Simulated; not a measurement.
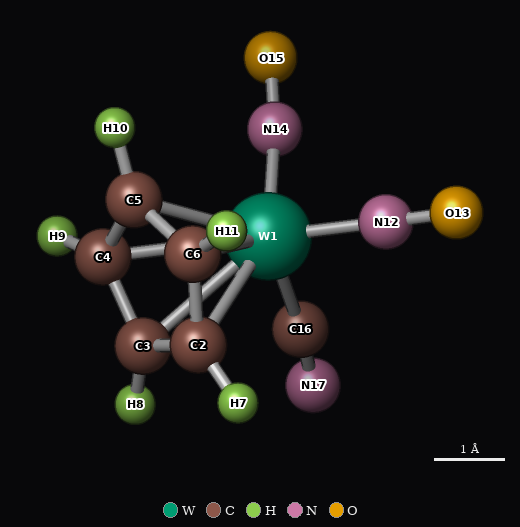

**Figure 1.** The structure as given in the input (ball-and-stick view, seen at a tilt; atoms are numbered from 1 in the order of the input). Sticks mark near contacts.

# Molecular dynamics, with input and output: C6H5N3O2W (part 1 of 2)

System: C6H5N3O2W (WCp(NO)2(CN)).
Method: UKS BLYP/def2-SVP.

The geometry comes from this level: r2SCAN-D4/def2-SVP. Figures and captions count atoms from 1; the log counts them from 0 in places.

**The input**
```yaml
crystal:
  periodic: [false, false, false]
  atoms:
    - {symbol: W, position_ang: [0.075880, 0.115959, -0.778401]}
    - {symbol: C, position_ang: [0.707392, -0.997785, 1.256870]}
    - {symbol: C, position_ang: [-0.716836, -1.003169, 1.222634]}
    - {symbol: C, position_ang: [-1.175703, 0.341354, 1.268589]}
    - {symbol: C, position_ang: [-0.026135, 1.194732, 1.327712]}
    - {symbol: C, position_ang: [1.136223, 0.366666, 1.322036]}
    - {symbol: H, position_ang: [1.351086, -1.877977, 1.236219]}
    - {symbol: H, position_ang: [-1.346546, -1.888580, 1.133897]}
    - {symbol: H, position_ang: [-2.217703, 0.663651, 1.256518]}
    - {symbol: H, position_ang: [-0.037940, 2.283899, 1.386136]}
    - {symbol: H, position_ang: [2.169535, 0.712377, 1.374463]}
    - {symbol: N, position_ang: [1.608806, 0.056945, -1.795041]}
    - {symbol: O, position_ang: [2.658670, 0.051666, -2.313806]}
    - {symbol: N, position_ang: [-0.652461, 1.467772, -1.793976]}
    - {symbol: O, position_ang: [-1.120611, 2.410047, -2.307965]}
    - {symbol: C, position_ang: [-0.917938, -1.482327, -1.692215]}
    - {symbol: N, position_ang: [-1.495699, -2.415247, -2.103680]}
basis:
  gaussian: {orbitals: def2-SVP}
magnetization: {spin_polarized: true, initial_magnetization: 0}
hamiltonian: {xc: {name: BLYP}}
md: {timestep: 0.5 fs, n_steps: 25, ensemble: nve, temperature: 700, initial_velocities: maxwell_boltzmann, seed: 958}
scf: {omitted_lower_state_checks: [starts]}
```

Launch command:
```bash
dft run in.yaml --threads 2 --pin off --events-out ev --progress --plain --max-ram 22528MiB --backend cuda --devices 0, --max-vram 18GiB
```

**The program's output**
```
Functional definition: BLYP
  name "BLYP"
  cite "Becke, Phys. Rev. A 38, 3098 (1988) doi:10.1103/PhysRevA.38.3098"
  cite "Lee, Yang & Parr, Phys. Rev. B 37, 785 (1988) doi:10.1103/PhysRevB.37.785"
  parameter beta = 0.0042
  parameter a = 0.04918
  parameter b = 0.132
  parameter c = 0.2533
  parameter d = 0.349
  exchange = b88_x(beta = beta)
  correlation = lyp_c(a = a, b = b, c = c, d = d)
these checks for a lower state are left out or cut short: starts
2347 factors; their error is unknown
mean field evaluation 1: about -16658.7245 eV, gradient 6.0e1 eV
mean field evaluation 2: about -16435.5445 eV, gradient 2.0e2 eV
mean field evaluation 4: about -16668.6721 eV, gradient 4.2e1 eV
mean field evaluation 8: about -16677.4739 eV, gradient 2.9e0 eV
mean field evaluation 16: about -16677.3787 eV, gradient 2.3e-1 eV
mean field -16677.37895405 eV, -612.8823722281 hartree, gradient 1.4e-5 eV, S^2 0.000000; 0 other end points of the search recorded, 0 dependent functions left out
the calculation of the forces begins
reference -16677.37942981 eV, -612.8823897117 hartree; 46, 46 occupied and 165, 165 virtual orbitals, 2347 factors
md step     0: t =     0.00 fs  T =   700.0 K  F+E_penalty+E_count = -16677.37895405 eV  E_kin = 1.357230 eV  conserved = -16676.02172407 eV  (45 SCF iters)
these checks for a lower state are left out or cut short: starts, cluster_reference, orbital_swaps, neighbouring_geometries, increment
2347 factors; their error is unknown
mean field evaluation 32: about -16677.3573 eV, gradient 3.6e-4 eV
mean field -16677.35727690 eV, -612.8815756074 hartree, gradient 2.5e-5 eV, S^2 0.000000; 0 other end points of the search recorded, 0 dependent functions left out
[... from here on the field's lines of each further geometry are left out, up to the last ...]
md step     1: t =     0.50 fs  T =   689.0 K  F+E_penalty+E_count = -16677.35727690 eV  E_kin = 1.335950 eV  conserved = -16676.02132666 eV  (44 SCF iters)
md step     2: t =     1.00 fs  T =   662.3 K  F+E_penalty+E_count = -16677.30457591 eV  E_kin = 1.284116 eV  conserved = -16676.02045955 eV  (45 SCF iters)
md step     3: t =     1.50 fs  T =   626.4 K  F+E_penalty+E_count = -16677.23405040 eV  E_kin = 1.214599 eV  conserved = -16676.01945135 eV  (44 SCF iters)
md step     4: t =     2.00 fs  T =   589.4 K  F+E_penalty+E_count = -16677.16130560 eV  E_kin = 1.142697 eV  conserved = -16676.01860845 eV  (44 SCF iters)
md step     5: t =     2.50 fs  T =   557.8 K  F+E_penalty+E_count = -16677.09955228 eV  E_kin = 1.081423 eV  conserved = -16676.01812938 eV  (44 SCF iters)
md step     6: t =     3.00 fs  T =   535.5 K  F+E_penalty+E_count = -16677.05642812 eV  E_kin = 1.038358 eV  conserved = -16676.01806984 eV  (44 SCF iters)
md step     7: t =     3.50 fs  T =   523.3 K  F+E_penalty+E_count = -16677.03300086 eV  E_kin = 1.014633 eV  conserved = -16676.01836768 eV  (44 SCF iters)
md step     8: t =     4.00 fs  T =   518.7 K  F+E_penalty+E_count = -16677.02464009 eV  E_kin = 1.005738 eV  conserved = -16676.01890166 eV  (45 SCF iters)
md step     9: t =     4.50 fs  T =   517.5 K  F+E_penalty+E_count = -16677.02290460 eV  E_kin = 1.003362 eV  conserved = -16676.01954223 eV  (45 SCF iters)
md step    10: t =     5.00 fs  T =   514.5 K  F+E_penalty+E_count = -16677.01766955 eV  E_kin = 0.997505 eV  conserved = -16676.02016474 eV  (45 SCF iters)
md step    11: t =     5.50 fs  T =   504.7 K  F+E_penalty+E_count = -16676.99926336 eV  E_kin = 0.978637 eV  conserved = -16676.02062675 eV  (45 SCF iters)
md step    12: t =     6.00 fs  T =   484.9 K  F+E_penalty+E_count = -16676.96086657 eV  E_kin = 0.940117 eV  conserved = -16676.02074919 eV  (45 SCF iters)
md step    13: t =     6.50 fs  T =   454.3 K  F+E_penalty+E_count = -16676.90130057 eV  E_kin = 0.880934 eV  conserved = -16676.02036665 eV  (45 SCF iters)
md step    14: t =     7.00 fs  T =   416.7 K  F+E_penalty+E_count = -16676.82738113 eV  E_kin = 0.807922 eV  conserved = -16676.01945928 eV  (45 SCF iters)
md step    15: t =     7.50 fs  T =   379.4 K  F+E_penalty+E_count = -16676.75385113 eV  E_kin = 0.735552 eV  conserved = -16676.01829868 eV  (45 SCF iters)
md step    16: t =     8.00 fs  T =   351.5 K  F+E_penalty+E_count = -16676.69892037 eV  E_kin = 0.681494 eV  conserved = -16676.01742626 eV  (46 SCF iters)
md step    17: t =     8.50 fs  T =   339.7 K  F+E_penalty+E_count = -16676.67600593 eV  E_kin = 0.658655 eV  conserved = -16676.01735137 eV  (45 SCF iters)
md step    18: t =     9.00 fs  T =   344.5 K  F+E_penalty+E_count = -16676.68619710 eV  E_kin = 0.668037 eV  conserved = -16676.01816030 eV  (45 SCF iters)
md step    19: t =     9.50 fs  T =   359.8 K  F+E_penalty+E_count = -16676.71703669 eV  E_kin = 0.697617 eV  conserved = -16676.01942013 eV  (46 SCF iters)
md step    20: t =    10.00 fs  T =   375.7 K  F+E_penalty+E_count = -16676.74894395 eV  E_kin = 0.728449 eV  conserved = -16676.02049469 eV  (22 SCF iters)
md step    21: t =    10.50 fs  T =   383.7 K  F+E_penalty+E_count = -16676.76481027 eV  E_kin = 0.743866 eV  conserved = -16676.02094426 eV  (45 SCF iters)
md step    22: t =    11.00 fs  T =   379.7 K  F+E_penalty+E_count = -16676.75687231 eV  E_kin = 0.736176 eV  conserved = -16676.02069626 eV  (46 SCF iters)
md step    23: t =    11.50 fs  T =   365.3 K  F+E_penalty+E_count = -16676.72815008 eV  E_kin = 0.708188 eV  conserved = -16676.01996240 eV  (46 SCF iters)
md step    24: t =    12.00 fs  T =   345.7 K  F+E_penalty+E_count = -16676.68943951 eV  E_kin = 0.670372 eV  conserved = -16676.01906798 eV  (46 SCF iters)
the calculation of the forces begins
reference -16676.65481557 eV, -612.8557606295 hartree; 46, 46 occupied and 165, 165 virtual orbitals, 2347 factors
these checks for a lower state are left out or cut short: starts
2347 factors; their error is unknown
mean field -16676.65434042 eV, -612.8557431681 hartree, gradient 2.2e-5 eV, S^2 0.000000; 0 other end points of the search recorded, 0 dependent functions left out
the calculation of the forces begins
reference -16676.65481557 eV, -612.8557606295 hartree; 46, 46 occupied and 165, 165 virtual orbitals, 2347 factors
md step    25: t =    12.50 fs  T =   328.0 K  F+E_penalty+E_count = -16676.65434042 eV  E_kin = 0.636025 eV  conserved = -16676.01831520 eV  (23 SCF iters)
```

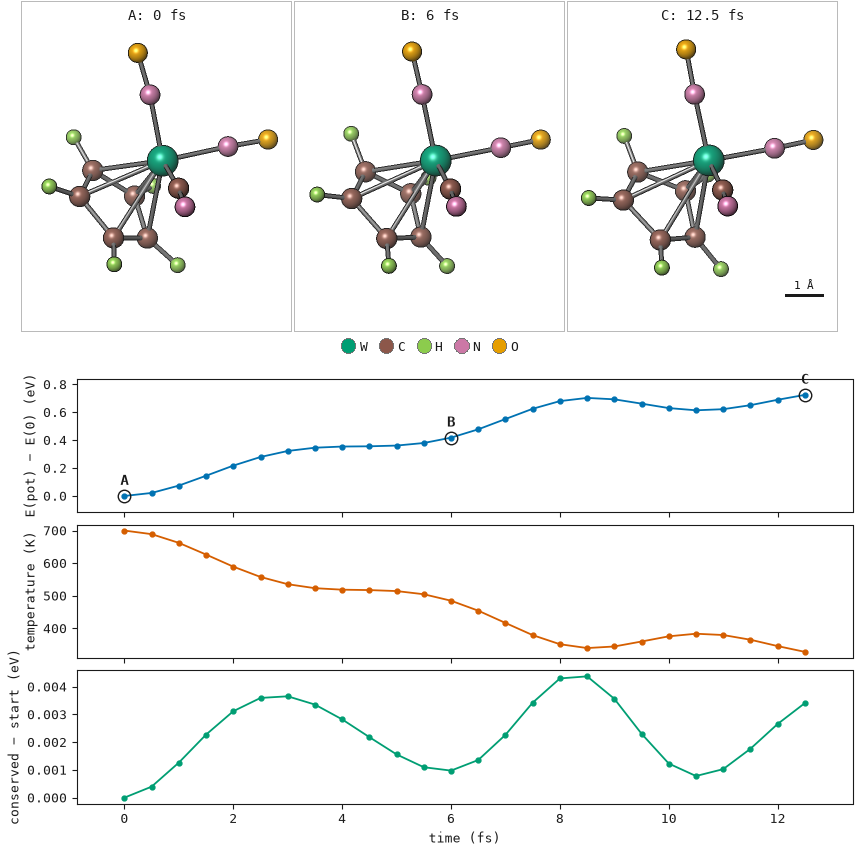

**Figure 2.** Frames of the molecular dynamics (ball-and-stick, seen at a tilt) above the curves, on which the letters mark them. The trajectory kept here has 26 frames over 12.5 fs. The temperature starts at 700 K, ranges from 328 to 700 K and averages 371 K over the second half. The potential energy ends 0.725 eV above its first value. The conserved quantity stays within 0.0044 eV. After an unweighted best fit of the last frame on the first, the root-mean-square displacement is 0.16 Å, and H10 has moved furthest (0.35 Å).

```
Total energy: -16676.65481557 eV, -612.8557606295 hartree
Atom 0 at     0.076764     0.109858    -0.786718 Å, force     0.156824    -1.266884    -0.369087 eV/Å
Atom 1 at     0.664494    -1.070804     1.342871 Å, force    -0.713389     1.978258     0.160656 eV/Å
Atom 2 at    -0.775895    -1.017099     1.235648 Å, force     0.731701     1.755904     0.679412 eV/Å
Atom 3 at    -1.188794     0.374307     1.233260 Å, force    -1.476658     0.452678     0.356444 eV/Å
Atom 4 at    -0.007222     1.220571     1.125527 Å, force    -0.067401     0.861247     1.777121 eV/Å
Atom 5 at     1.116369     0.343994     1.368450 Å, force    -0.766969    -0.933316    -1.170289 eV/Å
Atom 6 at     1.222020    -1.977936     1.564902 Å, force     0.409433    -0.144259    -0.334724 eV/Å
Atom 7 at    -1.441589    -1.853710     1.186071 Å, force    -0.554260    -0.733239     0.101058 eV/Å
Atom 8 at    -2.240244     0.778394     1.479914 Å, force     1.275178    -0.719454    -0.945020 eV/Å
Atom 9 at     0.043489     2.361472     0.998093 Å, force    -0.172927    -1.520588     0.541690 eV/Å
Atom 10 at     2.112213     0.703444     1.238008 Å, force     1.296309     0.105642     0.314540 eV/Å
Atom 11 at     1.633362    -0.016708    -1.809222 Å, force     1.705297     1.208401    -1.180150 eV/Å
Atom 12 at     2.697198     0.145464    -2.373591 Å, force    -1.579956    -0.674556     0.936684 eV/Å
Atom 13 at    -0.695380     1.492076    -1.750058 Å, force     0.507541     0.338594    -0.328283 eV/Å
Atom 14 at    -1.106105     2.507670    -2.211018 Å, force    -0.261278    -0.041737    -0.032298 eV/Å
Atom 15 at    -0.922294    -1.495966    -1.613695 Å, force    -0.199168    -0.255513    -0.383115 eV/Å
Atom 16 at    -1.430298    -2.457695    -2.060814 Å, force    -0.290277    -0.411178    -0.124640 eV/Å
Dipole moment:     0.301479     0.574727     1.220944 e Å
Checks for a lower state left out: starts
```

**Trajectory as extended XYZ (Å, eV, eV/Å), 13 of the 26 frames kept, from step=0 to step=25**
```
17
Properties=species:S:1:pos:R:3:forces:R:3 step=0 time_fs=0.0 energy=-16677.37895 temperature=700.0
W     0.0759    0.1160   -0.7784   -0.1855  -0.2949   0.1876
C     0.7074   -0.9978    1.2569    0.2015  -0.3137   0.1704
C    -0.7168   -1.0032    1.2226   -0.2096  -0.3179   0.1611
C    -1.1757    0.3414    1.2686   -0.3588   0.0997   0.1715
C    -0.0261    1.1947    1.3277    0.0053   0.3627   0.2011
C     1.1362    0.3667    1.3220    0.3406   0.1349   0.1981
H     1.3511   -1.8780    1.2362    0.1113  -0.1473   0.0183
H    -1.3465   -1.8886    1.1339   -0.1012  -0.1409   0.0185
H    -2.2177    0.6637    1.2565   -0.1771   0.0540   0.0194
H    -0.0379    2.2839    1.3861   -0.0012   0.1856   0.0339
H     2.1695    0.7124    1.3745    0.1756   0.0606   0.0344
N     1.6088    0.0569   -1.7950   -0.5745  -0.0440   0.1890
O     2.6587    0.0517   -2.3138    1.3563  -0.0052  -0.6836
N    -0.6525    1.4678   -1.7940    0.2217  -0.5363   0.1871
O    -1.1206    2.4100   -2.3080   -0.6021   1.2186  -0.6784
C    -0.9179   -1.4823   -1.6922    0.2642   0.4356   0.1184
N    -1.4957   -2.4152   -2.1037   -0.4664  -0.7516  -0.3468
17
Properties=species:S:1:pos:R:3:forces:R:3 step=2 time_fs=1.0 energy=-16677.30458 temperature=662.3
W     0.0759    0.1158   -0.7791   -0.0683  -0.4698   0.1655
C     0.7013   -1.0079    1.2617    0.3037   0.2279   0.2569
C    -0.7194   -1.0055    1.2220    0.0245   0.1949   0.2423
C    -1.1684    0.3432    1.2649   -1.8963   0.4073   0.2175
C    -0.0296    1.1915    1.3069    0.4798   1.6297   0.4461
C     1.1329    0.3698    1.3292   -0.2148  -0.5888  -0.0883
H     1.3332   -1.8926    1.2772    0.2162  -0.2120  -0.0517
H    -1.3451   -1.8742    1.1311   -0.4511  -0.6051   0.0078
H    -2.2383    0.6975    1.2942    0.8851  -0.3981  -0.1144
H    -0.0096    2.3128    1.3481   -0.1593  -0.8204   0.0230
H     2.1496    0.7138    1.3444    0.7888   0.2538   0.1332
N     1.6144    0.0496   -1.7974   -1.2385   0.0448   0.5060
O     2.6569    0.0597   -2.3162    1.9002  -0.0296  -0.9504
N    -0.6560    1.4674   -1.7887    0.2062  -0.3297   0.0572
O    -1.1186    2.4172   -2.2997   -0.5467   1.0476  -0.5843
C    -0.9179   -1.4830   -1.6849    0.2923   0.4909   0.1122
N    -1.4894   -2.4171   -2.0996   -0.5218  -0.8433  -0.3788
17
Properties=species:S:1:pos:R:3:forces:R:3 step=4 time_fs=2.0 energy=-16677.16131 temperature=589.4
W     0.0760    0.1155   -0.7798    0.0329  -0.6422   0.1492
C     0.6955   -1.0179    1.2667    0.4586   0.6071   0.3376
C    -0.7220   -1.0076    1.2216    0.1222   0.5338   0.3094
C    -1.1627    0.3453    1.2613   -2.9475   0.5886   0.3037
C    -0.0326    1.1895    1.2863    0.9415   2.4681   0.6409
C     1.1293    0.3726    1.3362   -0.4806  -1.1247  -0.3157
H     1.3172   -1.9092    1.3177    0.2380  -0.1667  -0.1183
H    -1.3478   -1.8655    1.1284   -0.6611  -0.8699   0.0129
H    -2.2507    0.7277    1.3307    1.5178  -0.7298  -0.2846
H     0.0172    2.3342    1.3104   -0.3298  -1.4521   0.0486
H     2.1371    0.7177    1.3156    1.1096   0.3453   0.1916
N     1.6192    0.0423   -1.7994   -1.6932   0.1207   0.7220
O     2.6562    0.0677   -2.3192    2.2571  -0.0424  -1.1272
N    -0.6594    1.4668   -1.7833    0.1488  -0.0382  -0.1156
O    -1.1169    2.4250   -2.2918   -0.4542   0.7955  -0.4489
C    -0.9177   -1.4832   -1.6774    0.2487   0.4309   0.0566
N    -1.4835   -2.4195   -2.0959   -0.5090  -0.8240  -0.3622
```

Cost: the run behind this (17 atoms in its input) took 50 s of wall time on one NVIDIA H100 GPU, with 2 threads of AMD EPYC 7R13. The host and GPU were shared, and the program was a development build.
